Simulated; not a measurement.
The compound is ThBr4 (I4_1/amd).

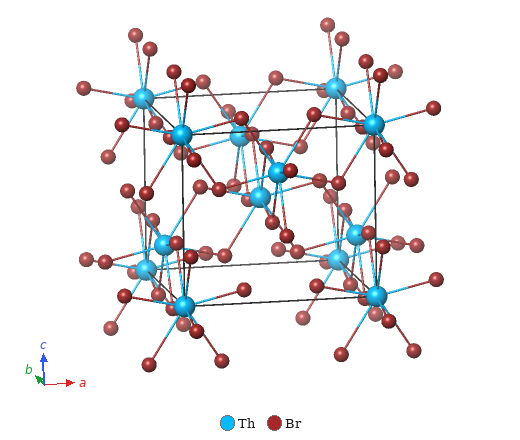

The structure (thorium blue, bromine red). Some periodic images of atoms are drawn too.

It takes space group I4_1/amd (No. 141, tetragonal). The conventional cell has a = 8.931 Å, b = 8.931 Å, c = 7.963 Å, α = 90.00°, β = 90.00°, γ = 90.00°. Th has 8 Br at 2.85 to 3.12 Å nearest. Nearest to Br lie 2 Th at 2.85 to 3.12 Å. Farther neighbours and most contacts between anions are not listed.

```cif
data_structure
_symmetry_space_group_name_H-M 'P 1'
_symmetry_Int_Tables_number 1
_cell_length_a 7.4655
_cell_length_b 7.4655
_cell_length_c 7.4655
_cell_angle_alpha 106.525
_cell_angle_beta 106.525
_cell_angle_gamma 115.540
_cell_volume 317.58
loop_
_atom_site_label
_atom_site_type_symbol
_atom_site_fract_x
_atom_site_fract_y
_atom_site_fract_z
_atom_site_occupancy
Th1 Th 0.00000 0.00000 0.00000 1
Th2 Th 0.75000 0.25000 0.50000 1
Br3 Br 0.23200 0.92100 0.31100 1
Br4 Br 0.67100 0.86000 0.18900 1
Br5 Br 0.61000 0.92100 0.68900 1
Br6 Br 0.67100 0.48200 0.81100 1
Br7 Br 0.51800 0.32900 0.18900 1
Br8 Br 0.07900 0.76800 0.68900 1
Br9 Br 0.14000 0.32900 0.81100 1
Br10 Br 0.07900 0.39000 0.31100 1
```

The cell and positions come from the Crystallography Open Database and are kept as given unless a step says otherwise. The program's search for lower electronic states was switched off, so nothing shows that the state found is the lowest. Spin-orbit coupling is left out unless a run names it. PAW set soft_2, made with PBE.

A constrained-RPA run (non-magnetic LDA; Th f, bands c1 to c14, 2×2×2 mesh, medium accuracy) builds 14 functions on bands 0.70 eV wide, with 0.0 electrons in the window. The bare on-site interaction is 13.8 eV and the bare J 0.40 eV.

Q: What U and J survive the screening?

On the Th f shell, U = 3.65 eV (26 % of the bare value), U′ = 3.07 eV, J = 0.28 eV.

The parent state is non-magnetic and the interaction static (zero frequency); U depends on the window and the orbitals, so it belongs to this model alone. Spin-orbit coupling, which is strong for atoms this heavy, is left out. Coarse meshes can leave U off its limit, most where the target bands are metallic.

Cost of the run (SCF and constrained RPA, LDA, ThBr4, 10 atoms, k-mesh 4×4×4, cutoff 420 eV, screening k-mesh 2×2×2): 3.5 min of wall time on 8 threads of Arm Neoverse V2, shared host.

[Paths, hosts, dates, memory and timing lines, banners, echoed tables and standing remarks are left out of the program output.]

[Logs are printed without paths, hosts, clocks, repeated set-up lines and the standing remarks that a program may print on its own settings, such as how far it seeks lower states.]

[Runs of the session that timed out or met a known fault of the program may be left out.]

[Hosts, paths, dates, database ids (printed as entryN), source tags and the programs' standing remarks are cut or masked in the printed files.]
